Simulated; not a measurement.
## Mg2Ge (Fm-3m): the PBE gap against the wavefunction cutoff

How far can the wavefunction cutoff be lowered for the gap of Mg2Ge (Fm-3m)?

Calculated with an electronic-structure code; DFT, PBE, plane waves, PAW; PAW set soft_1.

The database entry behind the starting cell differs from later determinations by our own check (0.1 to 0.3 % short, probably kX units), so it need not match the best structure at ambient conditions.

### 1. The starting structure

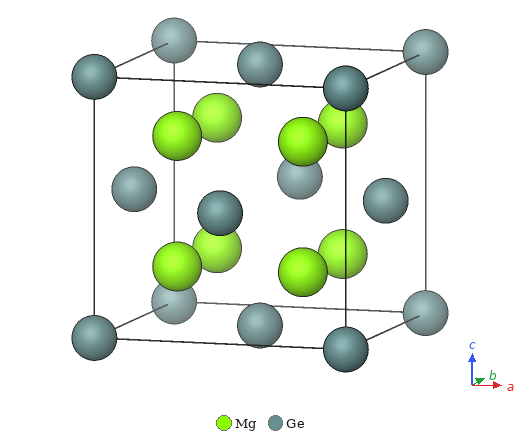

The cell as given, slightly off an axis (magnesium green, germanium teal). This picture shows the conventional cell, with its axes. Some periodic images of atoms are drawn too.

The cell and positions come from the Crystallography Open Database and are kept as given unless a step says otherwise.

### 2. Wavefunction cutoff: 190 eV

The input, input.yaml:

```yaml
crystal:
  lattice:
    - [0.0, 3.189, 3.189]
    - [3.189, 0.0, 3.189]
    - [3.189, 3.189, 0.0]
  atoms:
    - { symbol: Mg, position: [0.25, 0.25, 0.25] }
    - { symbol: Mg, position: [0.75, 0.75, 0.75] }
    - { symbol: Ge, position: [0.0, 0.0, 0.0] }
kpoints:
  mp_grid: { grid: [6, 6, 6] }
  band_path:
    path:
      - [0.0, 0.0, 0.0]
      - [0.5, 0.0, 0.5]
      - [0.625, 0.25, 0.625]
      - [0.375, 0.375, 0.75]
      - [0.5, 0.5, 0.5]
      - [0.5, 0.25, 0.75]
    npoints: 1
hamiltonian:
  xc: pbe
  pseudopotentials: { kind: paw, paw: { folder: soft_1 } }
scf:
  occupations: { method: fermi_dirac, width: 0.02 }
  n_extra_bands: 5
  max_iter: 80
output:
  eigenvalues: true
basis:
  ecutwfc: 190.0
```

Started as:

```bash
$ dft run input.yaml --threads 24 --pin off --max-ram 82944MiB --backend cuda --events-out ev --progress --plain --runs-dir out --devices 1 --max-vram 78GiB
```

Numbers of over 12 decimals in the logs are rounded to 6 here.

What it wrote:

```text
Warning: basis.ecutwfc = 190 eV is below the records' recommended 420 eV, and the density's cutoff is lower with it unless basis.ecutrho_ratio is high enough to keep the records' density cutoff: compare with a run at a higher cutoff
scf.n_extra_bands = 5 over 17 filled bands (N_el = 34.0): the run solves 22 bands
GPUs: using 1 of 1 available (devices: 1).
Engine: dft, aarch64-unknown-linux-gnu
Pseudopotentials: kind: paw
Pseudopotential: Mg, paw, valence charge 10, recommended cutoff 420 eV (normal), soft_1/Mg.paw
Pseudopotential: Ge, paw, valence charge 14, recommended cutoff 420 eV (normal), soft_1/Ge.paw
Functional definition: PBE
  parameter kappa = 0.804
  parameter beta = 0.066725
  exchange = pbe_x(kappa = kappa, mu = beta*pi^2/3)
  correlation = pbe_c(beta = beta)
device memory: the entry about to start is reckoned to put 0.7 GiB on a device that reports 182.5 GiB free (of which the cap on the GPU budget leaves the run 78.0 GiB)
GPU FFT provider: cuFFT
GPU libraries: cuBLAS 13.8.1, cuFFT 12.4.0, cuSOLVER 12.3.2
GPU matrix products: emulated (plane waves: as basis.precision tells), large ones in fixed point in workspaces of 1.00 GiB
Crystal: 3 atoms, lattice volume = 64.862 Å³
Basis set: ecut = 190 eV, 387 PW (Γ)
Bands: 22, of which v1, the nominal top of the filled ones, is band 17 counted from 1 (16 counted from 0)
Symmetry: 48 space group operations
Space group: Fm-3m (ITA 225), of the structure as read, at distance tolerance 4.0e-5 Å
k-points: 16 of 216
Non-local potential: Mg, projectors of the file, l = 0: 3, l = 1: 2, l = 2: 1
Non-local potential: Ge, projectors of the file, l = 0: 2, l = 1: 2, l = 2: 3, l = 3: 1
PAW form: soft (Blöchl's): semilocal exchange-correlation on the pseudo side does not see the compensation charge
PAW one-centre angular grid: Mg, 110 points (default); XC on 64 Gauss nodes
PAW one-centre angular grid: Ge, 590 points (default); XC on 64 Gauss nodes
Initial density: superposition of atomic densities (chi_scale 0.1, normalization cell, long waves kept (reshape's long-wave potential 0.00 eV rms))
Initial wavefunctions: pseudopotential atomic-orbital guess
GPU buffer pool allocated for 13824 grid points (all kernels)
GPU transforms: local potential and band sums: pruned to the plane-wave sphere, on 24×24×24
Functional: x = pbe(κ = 0.804, μ = 0.219515), c = pbe(β = 0.066725)
SCF iter   1: F=—  HF=-8133.028312 eV  |F-HF|=—  |Δ(HF+E_count)|=         —  Δρ=5.04e-2  dr2=1.01e0  ethr=3.10e-3  ⟨swp⟩=4.6  Hψ=1384  notcnv=0
preconditioner: auto → none  [insulator: Δε(μ)=0.222 eV  Ē_g=8.176 eV  σ=0.020 eV  W_gap=0.99  n_scr=14 (ndim 8)  ℏωp=13.0 eV  f_vac=0.006  D(μ)=0.01/eV (n_scr^D=0)  ε∞_Penn≈3.5]
SCF iter   2: F=—  HF=-8131.284623 eV  |F-HF|=—  |Δ(HF+E_count)|=    1.74e0  Δρ=1.52e-2  dr2=1.72e-1  ethr=2.98e-3  ⟨swp⟩=2.0  Hψ=704  notcnv=0
SCF iter   3: F=—  HF=-8131.224761 eV  |F-HF|=—  |Δ(HF+E_count)|=   5.99e-2  Δρ=6.58e-3  dr2=2.10e-2  ethr=5.06e-4  ⟨swp⟩=2.1  Hψ=578  notcnv=0
SCF iter   4: F=—  HF=-8131.223508 eV  |F-HF|=—  |Δ(HF+E_count)|=   1.25e-3  Δρ=2.57e-3  dr2=2.04e-3  ethr=6.18e-5  ⟨swp⟩=2.1  Hψ=706  notcnv=0
SCF iter   5: F=—  HF=-8131.224191 eV  |F-HF|=—  |Δ(HF+E_count)|=   6.82e-4  Δρ=3.36e-4  dr2=2.50e-5  ethr=6.00e-6  ⟨swp⟩=2.0  Hψ=417  notcnv=0
SCF iter   6: F=—  HF=-8131.224268 eV  |F-HF|=—  |Δ(HF+E_count)|=   7.70e-5  Δρ=2.88e-5  dr2=3.92e-7  ethr=7.36e-8  ⟨swp⟩=2.0  Hψ=496  notcnv=0
SCF iter   7: F=-8131.224267 eV  HF=-8131.224267 eV  |F-HF|=2.45e-9  |Δ(HF+E_count)|=   1.64e-7  Δρ=2.91e-6  dr2=4.31e-9  ethr=2.94e-10  ⟨swp⟩=3.1  Hψ=1171  notcnv=0
SCF 1 converged in 7 iterations: F = -8131.224267 eV  dr2 = 4.31e-9
[...]
device memory: the entry about to start is reckoned to put 1.4 GiB on a device that reports 182.5 GiB free (of which the cap on the GPU budget leaves the run 78.0 GiB)
NSCF: frozen V_eff on 6 k-points
SCF converged after 7 iterations
Free energy (F): -8131.224267 eV
Harris-Foulkes:  -8131.224267 eV  (|F-HF|=2.45e-9)
Internal energy: -8131.224130 eV  (E = F + TS)
E sigma→0 (E₀):  -8131.224199 eV
Entropy (-TS):   -0.000137 eV (-0.046 meV/atom)
Fermi energy:    6.934489 eV
--- Per-component energies (eV) ---
  E_band       = -915.746589
  E_kinetic    = 261.905766
  E_local      = -5689.325388  (includes V_loc(G=0)·N_el)
  E_nonlocal   = 637.542635
  E_hartree    = 2251.973721
  E_xc         = -128.981071
  E_vxc        = -139.014683  (∫ρ·V_xc dr)
  E_paw        = -2661.847871  (= ΣΔE_a)
  E_vpaw       = -490.843945  (= ΣTr[D̂ρ^β])
  E_aug_tail   = 0.038628  (compensation charges beyond the density's cutoff)
  E_ewald      = -2802.530551
  E_smearing   = -0.000137  (= −TS)
  E_closure    = 0.000000  (closes the sum)
  Σ components = -8131.224267   (vs F -8131.224267, Δ=0.00e0)
--- Band table (eV; the first three rows and the last of 16) ---
  k-point 0: bands = [... 13 lower, -3.0121, 6.8626, 6.8626, 6.8626, 7.6700, 9.7777, 9.7777, 9.7777, ... 1 higher]
  k-point 1: bands = [... 13 lower, -2.7896, 4.8988, 6.6171, 6.6171, 8.3900, 10.1986, 10.1986, 10.6281, ... 1 higher]
  k-point 2: bands = [... 13 lower, -2.2249, 2.8974, 6.2555, 6.2555, 7.9999, 10.0009, 10.0009, 11.9407, ... 1 higher]
  k-point 15: bands = [... 13 lower, -1.3688, 2.7185, 3.7967, 4.2717, 8.6040, 9.2425, 11.8597, 12.4314, ... 1 higher]
```

The job ended after 1.3 s (1 × NVIDIA GB200 (shared by 2 runs) with 24 threads of Arm Neoverse V2, shared host; peak memory 1 GiB).

Reading the cycles: dr2 is the Hartree energy of the density residual (eV), the measure of convergence; HF is the Harris–Foulkes estimate of the energy, which meets the free energy F at convergence.

Numbers from this step:

```
gap                  : 0.1437 eV
valence top at       : Γ
conduction bottom at : X
least direct gap     : 0.8073 eV
```

The gap is indirect, with the least direct gap 0.66 eV higher.

### 3. Wavefunction cutoff: 290 eV

Edit input.yaml of step 2 so:

```diff
@@ -24,3 +24,3 @@
 scf:
-  occupations: { method: fermi_dirac, width: 0.02 }
+  occupations: { method: fixed }
   n_extra_bands: 5
@@ -30,2 +30,2 @@
 basis:
-  ecutwfc: 190.0
+  ecutwfc: 290.0
```

What it wrote:

```text
[...]
GPUs: using 1 of 1 available (devices: 1).
[...]
GPU FFT provider: cuFFT
GPU libraries: cuBLAS 13.8.1, cuFFT 12.4.0, cuSOLVER 12.3.2
[...]
Crystal: 3 atoms, lattice volume = 64.862 Å³
Basis set: ecut = 290 eV, 725 PW (Γ)
Bands: 22, of which v1, the nominal top of the filled ones, is band 17 counted from 1 (16 counted from 0)
[... 1 set-up line as in the run before ...]
[...]
--- Band table (eV; the first three rows and the last of 16) ---
  k-point 0: bands = [... 13 lower, -2.8629, 6.8967, 6.8967, 6.8967, 7.9467, 9.7301, 9.7301, 9.7301, ... 1 higher]
  k-point 1: bands = [... 13 lower, -2.6335, 4.9794, 6.6446, 6.6446, 8.5247, 10.1400, 10.1400, 10.6688, ... 1 higher]
  k-point 2: bands = [... 13 lower, -2.0451, 2.9607, 6.2934, 6.2934, 8.1002, 9.9396, 9.9396, 11.9943, ... 1 higher]
  k-point 15: bands = [... 13 lower, -1.1339, 2.7480, 3.8364, 4.3202, 8.6252, 9.2091, 11.9048, 12.3719, ... 1 higher]
[key lines of the parts left out:]
SCF converged after 7 iterations
Free energy (F): -8143.220481 eV
Fermi energy:    6.896714 eV
```

Run time: 1.8 s. Hardware: 1 × NVIDIA GB200 (shared by 2 runs) with 24 threads; peak memory 1 GiB; 1.5 s of CPU time.

Numbers from this step:

- gap: 0.1397 eV
- valence top at: Γ
- conduction bottom at: X
- least direct gap: 1.050 eV

The gap is 0.140 eV, −0.004 eV from the run before at this level.

### 4. Wavefunction cutoff: 420 eV (the default)

input.yaml, the sections that differ from step 3:

```yaml
kpoints:
  mp_grid: { grid: [6, 6, 6] }
  band_path:
    path:
      - [[0.0, 0.0, 0.0], [0.5, 0.0, 0.5], [0.625, 0.25, 0.625]]
      - [[0.375, 0.375, 0.75], [0.0, 0.0, 0.0], [0.5, 0.5, 0.5], [0.5, 0.25, 0.75], [0.5, 0.0, 0.5]]
    npoints: 10
scf:
  occupations: { method: fermi_dirac, width: 0.02 }
  n_extra_bands: 5
# crystal, hamiltonian, output: as in step 3
# basis: removed
```

What it wrote:

```text
[...]
GPUs: using 1 of 1 available (devices: 1).
[...]
GPU FFT provider: cuFFT
GPU libraries: cuBLAS 13.8.1, cuFFT 12.4.0, cuSOLVER 12.3.2
[...]
Crystal: 3 atoms, lattice volume = 64.862 Å³
Basis set: ecut = 420 eV, 1243 PW (Γ)
Bands: 22, of which v1, the nominal top of the filled ones, is band 17 counted from 1 (16 counted from 0)
[... 1 set-up line as in the run before ...]
[...]
--- Band table (eV; the first three rows and the last of 16) ---
  k-point 0: bands = [... 13 lower, -2.8605, 6.8954, 6.8954, 6.8954, 7.9526, 9.7181, 9.7181, 9.7181, ... 1 higher]
  k-point 1: bands = [... 13 lower, -2.6313, 4.9794, 6.6430, 6.6430, 8.5231, 10.1248, 10.1248, 10.6589, ... 1 higher]
  k-point 2: bands = [... 13 lower, -2.0420, 2.9614, 6.2935, 6.2935, 8.0966, 9.9291, 9.9291, 11.9931, ... 1 higher]
  k-point 15: bands = [... 13 lower, -1.1304, 2.7458, 3.8349, 4.3210, 8.6206, 9.1945, 11.8982, 12.3479, ... 1 higher]
[key lines of the parts left out:]
SCF converged after 7 iterations
Free energy (F): -8143.392146 eV
Fermi energy:    6.964857 eV
```

The job ended after 1.1 s (1 × NVIDIA GB200 (shared by 2 runs) with 24 threads; peak memory 1.1 GiB; 1.9 s of CPU time).

Numbers from this step:

| Item | Value |
| --- | --- |
| gap | 0.1388 eV |
| valence top at | Γ |
| conduction bottom at | X |
| least direct gap | 1.057 eV |

The gap is 0.139 eV, −0.001 eV from the run before at this level.

### 5. Wavefunction cutoff: 630 eV

input.yaml, the sections that differ from step 4:

```yaml
kpoints:
  mp_grid: { grid: [6, 6, 6] }
  band_path:
    path:
      - [0.0, 0.0, 0.0]
      - [0.5, 0.0, 0.5]
      - [0.625, 0.25, 0.625]
      - [0.375, 0.375, 0.75]
      - [0.5, 0.5, 0.5]
      - [0.5, 0.25, 0.75]
    npoints: 1
scf:
  occupations: { method: fixed }
  n_extra_bands: 5
  max_iter: 80
basis:
  ecutwfc: 630.0
# crystal, hamiltonian, output: as in step 4
```

What it wrote:

```text
[...]
GPUs: using 1 of 1 available (devices: 1).
[...]
GPU FFT provider: cuFFT
GPU libraries: cuBLAS 13.8.1, cuFFT 12.4.0, cuSOLVER 12.3.2
[...]
Crystal: 3 atoms, lattice volume = 64.862 Å³
Basis set: ecut = 630 eV, 2277 PW (Γ)
Bands: 22, of which v1, the nominal top of the filled ones, is band 17 counted from 1 (16 counted from 0)
[... 1 set-up line as in the run before ...]
[...]
--- Band table (eV; the first three rows and the last of 16) ---
  k-point 0: bands = [... 13 lower, -2.8602, 6.8958, 6.8958, 6.8958, 7.9529, 9.7174, 9.7174, 9.7174, ... 1 higher]
  k-point 1: bands = [... 13 lower, -2.6309, 4.9796, 6.6433, 6.6433, 8.5231, 10.1242, 10.1242, 10.6588, ... 1 higher]
  k-point 2: bands = [... 13 lower, -2.0415, 2.9615, 6.2937, 6.2937, 8.0966, 9.9286, 9.9286, 11.9932, ... 1 higher]
  k-point 15: bands = [... 13 lower, -1.1298, 2.7459, 3.8350, 4.3211, 8.6206, 9.1942, 11.8980, 12.3473, ... 1 higher]
[key lines of the parts left out:]
SCF converged after 7 iterations
Free energy (F): -8143.393479 eV
Fermi energy:    6.895774 eV
```

Elapsed: 1.5 s, on 1 × NVIDIA GB200 (shared by 2 runs) with 24 threads; peak memory 1.1 GiB.

Numbers from this step:

```
gap                  : 0.1385 eV
valence top at       : Γ
conduction bottom at : X
least direct gap     : 1.057 eV
```

The gap is 0.138 eV, as in the run before at this level.

### 6. The series

Differences are against the last row; a negative gap means that bands overlap, and a run with a band path holds that path's time. Times are wall times on 1 × NVIDIA GB200 (shared by 2 runs) with 24 threads of Arm Neoverse V2, shared host, good to a factor of about two.

| wavefunction cutoff | gap (eV) | direct gap (eV) | gap error (eV) | energy error (meV/atom) | irreducible k | time |
| --- | --- | --- | --- | --- | --- | --- |
| 190 eV | 0.144 | 0.807 | +0.005 | +4056.4 | 16 | 1.3 s |
| 290 eV | 0.140 | 1.050 | +0.001 | +57.7 | 16 | 1.8 s |
| 420 eV | 0.139 | 1.057 | +0.0004 | +0.4 | 16 | 1.1 s |
| 630 eV | 0.138 | 1.057 | +0.000 | +0.0 | 16 | 1.5 s |

### 7. Summary of results

| Item | Value |
| --- | --- |
| 190 eV | 0.144 eV |
| 290 eV | 0.140 eV |
| 420 eV | 0.139 eV |
| 630 eV | 0.138 eV |

**Reading.** The gap holds to 0.02 eV from 190 eV on, the cheapest setting tried. At 190 eV the gap is off by +0.005 eV and the energy by +4056 meV/atom.

[Paths, hosts, dates, memory and timing lines, banners, echoed tables and standing remarks are left out of the program output.]

[Logs are printed without paths, hosts, clocks, repeated set-up lines and the standing remarks that a program may print on its own settings, such as how far it seeks lower states.]

[Runs of the session that timed out or met a known fault of the program may be left out.]

[Cells called generated may have been cut or substituted from an entry of the Crystallography Open Database or the Materials Project.]

[Hosts, paths, dates, database ids (printed as entryN), source tags and the programs' standing remarks are cut or masked in the printed files.]
